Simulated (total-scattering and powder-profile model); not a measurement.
# How small crystallites broaden the lines of InRhO₃

InRhO₃, orthorhombic, space group Pnma (No. 62), a = 5.499 Å, b = 7.866 Å and c = 5.341 Å (computed by DFT). The lines were simulated for Cu Kα₁ radiation with everything equal but the crystallites: large ones, ones of 100 nm and 5 nm, and ones with a microstrain of 0.4 %. The left panel shows the shape that the simulation gives one line, without its neighbours; the right one shows the widths of all lines.

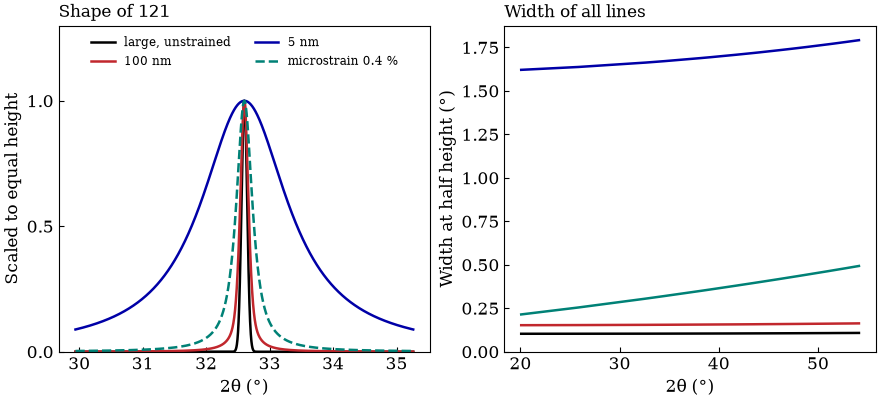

(121) at 32.6° is 0.104° wide for large, unstrained crystallites, which is the instrument's share, and 1.663° for crystallites of 5 nm. Scherrer's formula D = 0.9λ/(β cos θ), with the difference of 1.559° as β, gives 5.3 nm, close to the 5 nm put in. Microstrain, a spread of the lattice constants, broadens lines by 4ε tan θ and so acts most at high angles (0.215° to 0.493° wide over this range at 0.4 %), while the size broadens them by 1/cos θ, nearly evenly at low angles. That difference tells the two apart. Whether InRhO₃ takes this structure at room conditions isn't tested here.
